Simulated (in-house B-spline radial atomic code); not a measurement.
**U²⁰⁺: excited configurations**

How much energy does it take to promote electrons of U²⁰⁺ to other shells? Each configuration is solved by itself and compared with the reference.

Program: in-house B-spline radial atomic code version 1. Level of theory: Dirac-Hartree-Fock, average of configuration, Fermi nucleus, basis-set limit. These are calculated values, not measurements, unless marked.

## (1) Starting point

| Property | Result |
| --- | --- |
| element | uranium (Z = 92) |
| charge | +20 |
| electrons | 72 |
| configuration | [Xe] 4f14 5d4 |
| Hamiltonian | Dirac-Coulomb |
| nucleus | Fermi, rms radius 5.857 fm |

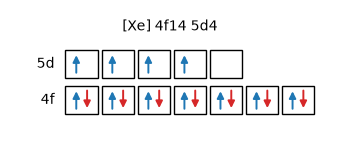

Occupation of the outer shells (arrows by Hund's rule).

The boxes draw the filling by Hund's rule, which heavy ions in jj coupling don't follow; these runs average over all states of the configuration.

Settings, as recorded:

```ini
Z = 92
electrons = 72.0
configuration = [Xe] 4f14 5d4
hamiltonian = dirac
method = hf
spin_polarised = False
nucleus = fermi
rms_radius = 5.8571
mass_number = 238
atomic_mass = 238.050786936
speed_of_light = 137.035999084
```

The reference is known from an earlier run: -27914.895626 hartree in all. Up to eight levels, counted from the top:

```
orbital  occupation  energy (eV)  <r> (bohr)
  4d5/2           6     -1184.47      0.3594
  4f5/2           6      -833.81      0.3467
  4f7/2           8      -822.40      0.3518
  5s1/2           2      -736.06      0.6493
  5p1/2           2      -664.37      0.6683
  5p3/2           4      -601.66      0.7286
  5d3/2         1.6      -497.99      0.7785
  5d5/2         2.4      -487.57      0.7968
```

## (2) Run with [Xe] 4f13 5d4 7s1

Changes to the settings of step 1:

```diff
@@ -2,3 +2,3 @@
 electrons = 72.0
-configuration = [Xe] 4f14 5d4
+configuration = [Xe] 4f13 5d4 7s1
 hamiltonian = dirac
```

Main fields of the result record, rounded:

```text
{
  "status": "converged",
  "iterations": 9,
  "energy [hartree]": {"total": -27893.5929027, "kinetic": 34123.752385, "nuclear": -70714.9318291, "coulomb": 9141.99770445, "exact_exchange": -444.411163149},
  "breit [hartree]": {"gaunt": 41.94845, "retardation": -4.419646, "frequency_dependence": -1.005274},
  "qed [hartree]": {"self_energy": 33.8853, "uehling": -8.441194, "wichmann_kroll": 0.449675},
  "total_with_corrections [hartree]": -27831.1388413,
  "orbitals [hartree, bohr; first row names the columns]": [
    ["name", "occ", "eps", "<r>"],
    ["1s1/2", 2.0, -4296.7555, 0.013658],
    ["2s1/2", 2.0, -823.81691, 0.056527],
    ["2p1/2", 2.0, -794.05441, 0.045832],
    ["2p3/2", 4.0, -653.25008, 0.056018],
    ["3s1/2", 2.0, -224.1177, 0.14696],
    ["3p1/2", 2.0, -210.62631, 0.13819],
    ["3p3/2", 4.0, -177.80476, 0.15639],
    ["3d3/2", 4.0, -156.53702, 0.13508],
    ["3d5/2", 6.0, -149.92838, 0.14046],
    ["4s1/2", 2.0, -71.229095, 0.31818],
    ["4p1/2", 2.0, -65.088494, 0.31652],
    ["4p3/2", 4.0, -56.305981, 0.35054],
    ["4d3/2", 4.0, -46.465814, 0.34701],
    ["4d5/2", 6.0, -44.826264, 0.35729],
    ["5s1/2", 2.0, -27.89415, 0.64219],
    ["5p1/2", 2.0, -25.22452, 0.66023],
    ["5p3/2", 4.0, -22.843416, 0.71894],
    ["4f5/2", 5.5714, -32.032535, 0.34298],
    ["4f7/2", 7.4286, -31.605156, 0.34789],
    ["5d3/2", 1.6, -18.978933, 0.76484],
    ["5d5/2", 2.4, -18.577589, 0.78257],
    ["7s1/2", 1.0, -8.8353363, 1.808]
  ],
  "sum_r [bohr^k]": {"-1": 768.7895, "1": 24.12415, "2": 15.23361},
  "energy_minus_base [hartree]": 21.3027238,
  "energy_minus_base_with_corrections [hartree]": 21.3195322
}
```

Wall time 2.1 s (1 thread, shared host).

energy_minus_base is the energy less that of the reference run.

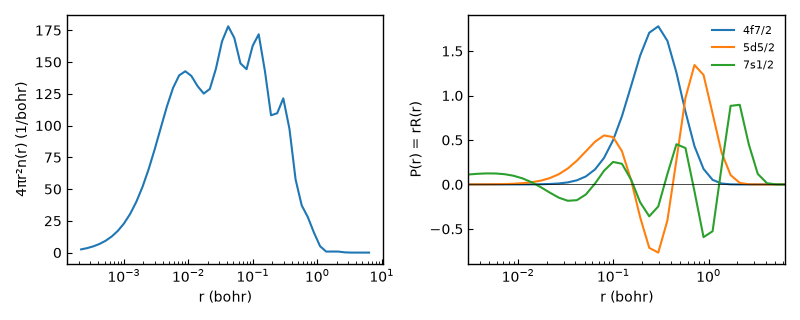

Radial density (left) and the radial functions of 4f7/2, 5d5/2, 7s1/2 (right).

Clear maxima of the radial density (full grid of the record): 0.0089, 0.041, 0.12, 0.30, 1.7 bohr.

## (3) Run with [Xe] 4f13 5d4 5f1

Changes to the settings of step 2:

```diff
@@ -2,3 +2,3 @@
 electrons = 72.0
-configuration = [Xe] 4f13 5d4 7s1
+configuration = [Xe] 4f13 5d4 5f1
 hamiltonian = dirac
```

Results of the run:

```text
{
  "status": "converged",
  "iterations": 9,
  "energy [hartree]": {"total": -27898.340147, "kinetic": 34126.4337924, "nuclear": -70758.0810264, "coulomb": 9178.14468674, "exact_exchange": -444.837599699},
  "breit [hartree]": {"gaunt": 41.94093, "retardation": -4.41887, "frequency_dependence": -1.005211},
  "qed [hartree]": {"self_energy": 33.87748, "uehling": -8.439335, "wichmann_kroll": 0.449581},
  "total_with_corrections [hartree]": -27835.8988295,
  "orbitals [hartree, bohr; first row names the columns]": [
    ["name", "occ", "eps", "<r>"],
    ["1s1/2", 2.0, -4296.256, 0.013658],
    ["2s1/2", 2.0, -823.28559, 0.056526],
    ["2p1/2", 2.0, -793.53152, 0.045831],
    ["2p3/2", 4.0, -652.72113, 0.056016],
    ["3s1/2", 2.0, -223.56642, 0.14696],
    ["3p1/2", 2.0, -210.07907, 0.13819],
    ["3p3/2", 4.0, -177.25857, 0.1564],
    ["3d3/2", 4.0, -155.9925, 0.13508],
    ["3d5/2", 6.0, -149.38353, 0.14047],
    ["4s1/2", 2.0, -70.707327, 0.31829],
    ["4p1/2", 2.0, -64.570893, 0.31662],
    ["4p3/2", 4.0, -55.795283, 0.35068],
    ["4d3/2", 4.0, -45.956342, 0.3472],
    ["4d5/2", 6.0, -44.318628, 0.35751],
    ["5s1/2", 2.0, -27.447665, 0.64415],
    ["5p1/2", 2.0, -24.794565, 0.66243],
    ["5p3/2", 4.0, -22.434736, 0.72186],
    ["4f5/2", 5.5714, -31.525064, 0.34332],
    ["4f7/2", 7.4286, -31.098629, 0.34824],
    ["5d3/2", 1.6, -18.599874, 0.76948],
    ["5d5/2", 2.4, -18.20453, 0.78755],
    ["5f5/2", 0.42857, -13.642805, 0.89051],
    ["5f7/2", 0.57143, -13.566307, 0.89811]
  ],
  "sum_r [bohr^k]": {"-1": 769.2585, "1": 23.25808, "2": 12.59087},
  "energy_minus_base [hartree]": 16.5554795,
  "energy_minus_base_with_corrections [hartree]": 16.5595439
}
```

It took 1.9 s on 1 thread, shared host.

## (4) Run with [Kr] 4d9 4f14 5s2 5p6 5d4 6g1

Changes to the settings of step 3:

```diff
@@ -2,3 +2,3 @@
 electrons = 72.0
-configuration = [Xe] 4f13 5d4 5f1
+configuration = [Kr] 4d9 4f14 5s2 5p6 5d4 6g1
 hamiltonian = dirac
```

Results of the run:

```text
{
  "status": "converged",
  "iterations": 9,
  "energy [hartree]": {"total": -27877.6553908, "kinetic": 34104.4012717, "nuclear": -70679.0857807, "coulomb": 9140.4059288, "exact_exchange": -443.376810636},
  "breit [hartree]": {"gaunt": 41.88878, "retardation": -4.410457, "frequency_dependence": -1.005142},
  "qed [hartree]": {"self_energy": 33.87832, "uehling": -8.43994, "wichmann_kroll": 0.4496129},
  "total_with_corrections [hartree]": -27815.2574691,
  "orbitals [hartree, bohr; first row names the columns]": [
    ["name", "occ", "eps", "<r>"],
    ["1s1/2", 2.0, -4297.1265, 0.013658],
    ["2s1/2", 2.0, -824.0719, 0.05652],
    ["2p1/2", 2.0, -794.34351, 0.045825],
    ["2p3/2", 4.0, -653.50355, 0.056007],
    ["3s1/2", 2.0, -224.10525, 0.14692],
    ["3p1/2", 2.0, -210.63695, 0.13815],
    ["3p3/2", 4.0, -177.79127, 0.15635],
    ["3d3/2", 4.0, -156.55777, 0.13517],
    ["3d5/2", 6.0, -149.93876, 0.14057],
    ["4s1/2", 2.0, -71.129815, 0.31824],
    ["4p1/2", 2.0, -64.972903, 0.31656],
    ["4p3/2", 4.0, -56.198637, 0.35065],
    ["4d3/2", 3.6, -46.46606, 0.34676],
    ["4d5/2", 5.4, -44.829908, 0.35701],
    ["4f5/2", 6.0, -31.935705, 0.3433],
    ["4f7/2", 8.0, -31.509418, 0.34821],
    ["5s1/2", 2.0, -27.861467, 0.64272],
    ["5p1/2", 2.0, -25.199492, 0.6606],
    ["5p3/2", 4.0, -22.821301, 0.7193],
    ["5d3/2", 1.6, -18.958087, 0.76572],
    ["5d5/2", 2.4, -18.55725, 0.78351],
    ["6g7/2", 0.44444, -6.6904695, 1.8304],
    ["6g9/2", 0.55556, -6.6873279, 1.8323]
  ],
  "sum_r [bohr^k]": {"-1": 768.3999, "1": 24.15042, "2": 15.46953},
  "energy_minus_base [hartree]": 37.2402357,
  "energy_minus_base_with_corrections [hartree]": 37.2009043
}
```

Wall time 2.3 s (1 thread, shared host).

## (5) Run with [Kr] 4d10 4f14 5s2 5p5 5d4 6d1

Changes to the settings of step 4:

```diff
@@ -2,3 +2,3 @@
 electrons = 72.0
-configuration = [Kr] 4d9 4f14 5s2 5p6 5d4 6g1
+configuration = [Kr] 4d10 4f14 5s2 5p5 5d4 6d1
 hamiltonian = dirac
```

Results of the run:

```text
{
  "status": "converged",
  "iterations": 9,
  "energy [hartree]": {"total": -27902.4616191, "kinetic": 34125.6888207, "nuclear": -70783.0635307, "coulomb": 9201.25027592, "exact_exchange": -446.337185092},
  "breit [hartree]": {"gaunt": 41.90971, "retardation": -4.413329, "frequency_dependence": -1.003042},
  "qed [hartree]": {"self_energy": 33.86897, "uehling": -8.438267, "wichmann_kroll": 0.4495159},
  "total_with_corrections [hartree]": -27840.0513307,
  "orbitals [hartree, bohr; first row names the columns]": [
    ["name", "occ", "eps", "<r>"],
    ["1s1/2", 2.0, -4295.9421, 0.013658],
    ["2s1/2", 2.0, -822.84963, 0.056523],
    ["2p1/2", 2.0, -793.11653, 0.045828],
    ["2p3/2", 4.0, -652.28308, 0.056013],
    ["3s1/2", 2.0, -223.04066, 0.14697],
    ["3p1/2", 2.0, -209.55603, 0.13821],
    ["3p3/2", 4.0, -176.73779, 0.15644],
    ["3d3/2", 4.0, -155.48609, 0.1351],
    ["3d5/2", 6.0, -148.87511, 0.1405],
    ["4s1/2", 2.0, -70.36817, 0.31903],
    ["4p1/2", 2.0, -64.235196, 0.31774],
    ["4p3/2", 4.0, -55.518416, 0.35224],
    ["4d3/2", 4.0, -45.707189, 0.34857],
    ["4d5/2", 6.0, -44.085351, 0.35902],
    ["4f5/2", 6.0, -31.201389, 0.34609],
    ["4f7/2", 8.0, -30.781329, 0.35115],
    ["5s1/2", 2.0, -27.389263, 0.64634],
    ["5p1/2", 1.6667, -24.82878, 0.66459],
    ["5p3/2", 3.3333, -22.500155, 0.72368],
    ["5d3/2", 1.6, -18.637684, 0.77159],
    ["5d5/2", 2.4, -18.245156, 0.7893],
    ["6d3/2", 0.4, -10.502721, 1.4046],
    ["6d5/2", 0.6, -10.349769, 1.4269]
  ],
  "sum_r [bohr^k]": {"-1": 769.53, "1": 23.5116, "2": 13.59359},
  "energy_minus_base [hartree]": 12.4340074,
  "energy_minus_base_with_corrections [hartree]": 12.4070428
}
```

Run time: 2 s. Hardware: 1 thread, shared host.

## (6) [Kr] 4d10 4f14 5s2 5p5 5d4 6s1

Changes to the settings of step 5:

```diff
@@ -2,3 +2,3 @@
 electrons = 72.0
-configuration = [Kr] 4d10 4f14 5s2 5p5 5d4 6d1
+configuration = [Kr] 4d10 4f14 5s2 5p5 5d4 6s1
 hamiltonian = dirac
```

Results of the run:

```text
{
  "status": "converged",
  "iterations": 9,
  "energy [hartree]": {"total": -27906.0195987, "kinetic": 34132.2738033, "nuclear": -70802.58113, "coulomb": 9210.75474935, "exact_exchange": -446.467021384},
  "breit [hartree]": {"gaunt": 41.91667, "retardation": -4.413861, "frequency_dependence": -1.002749},
  "qed [hartree]": {"self_energy": 33.88231, "uehling": -8.441676, "wichmann_kroll": 0.4496871},
  "total_with_corrections [hartree]": -27843.5924826,
  "orbitals [hartree, bohr; first row names the columns]": [
    ["name", "occ", "eps", "<r>"],
    ["1s1/2", 2.0, -4295.7823, 0.013658],
    ["2s1/2", 2.0, -822.71686, 0.056523],
    ["2p1/2", 2.0, -792.9756, 0.045828],
    ["2p3/2", 4.0, -652.145, 0.056013],
    ["3s1/2", 2.0, -222.91186, 0.14697],
    ["3p1/2", 2.0, -209.4212, 0.13821],
    ["3p3/2", 4.0, -176.60268, 0.15643],
    ["3d3/2", 4.0, -155.34976, 0.13511],
    ["3d5/2", 6.0, -148.73868, 0.1405],
    ["4s1/2", 2.0, -70.243751, 0.31899],
    ["4p1/2", 2.0, -64.10173, 0.31775],
    ["4p3/2", 4.0, -55.386243, 0.35227],
    ["4d3/2", 4.0, -45.57146, 0.34862],
    ["4d5/2", 6.0, -43.949931, 0.35907],
    ["4f5/2", 6.0, -31.066638, 0.34614],
    ["4f7/2", 8.0, -30.646671, 0.35121],
    ["5s1/2", 2.0, -27.28564, 0.64639],
    ["5p1/2", 1.6667, -24.708539, 0.66528],
    ["5p3/2", 3.3333, -22.386159, 0.72511],
    ["5d3/2", 1.6, -18.522516, 0.77431],
    ["5d5/2", 2.4, -18.132198, 0.79225],
    ["6s1/2", 1.0, -13.973825, 1.1552]
  ],
  "sum_r [bohr^k]": {"-1": 769.7422, "1": 23.26765, "2": 12.87254},
  "energy_minus_base [hartree]": 8.87602782,
  "energy_minus_base_with_corrections [hartree]": 8.86589082
}
```

It took 1.9 s on 1 thread, shared host.

## (7) The excitation energies

| net move | configuration | energy above the reference (eV) | with Breit, QED, recoil (eV) | largest <r> (bohr) |
| --- | --- | --- | --- | --- |
| 5p → 6s | [Kr] 4d10 4f14 5s2 5p5 5d4 6s1 | 241.53 | 241.25 | 1.16 |
| 5p → 6d | [Kr] 4d10 4f14 5s2 5p5 5d4 6d1 | 338.35 | 337.61 | 1.43 |
| 4f → 5f | [Xe] 4f13 5d4 5f1 | 450.50 | 450.61 | 0.898 |
| 4f → 7s | [Xe] 4f13 5d4 7s1 | 579.68 | 580.13 | 1.81 |
| 4d → 6g | [Kr] 4d9 4f14 5s2 5p6 5d4 6g1 | 1013.36 | 1012.29 | 1.83 |

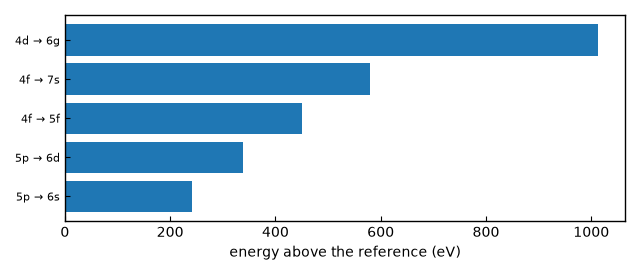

The configurations in order of energy, labelled by the net move of electrons.

Quantum defects of the promoted electron, δ = n − ζ/√(−2ε) with ζ = 21 and ε its orbital energy in hartree:

| promotion | δ |
| --- | --- |
| 5p → 6s | 2.028 |
| 5p → 6d | 1.398 |
| 4f → 7s | 2.004 |
| 4d → 6g | 0.258 |

**Reading.** At the bottom stands 5p → 6s (241.53 eV), at the top 4d → 6g (1013.36 eV). 2 of them lie more than 2 % above the ionisation threshold that Koopmans' theorem gives (487.57 eV), where such states can decay by emitting an electron. Of those tabulated, the defect is largest for 6s (2.03) and least for 6g (0.26). Two partly filled shells share a symmetry and can mix in the average, which may lower the energy, for: 5p → 6d; 4f → 5f; 4d → 6g. These are averages over configurations, without correlation, not spectroscopic levels.
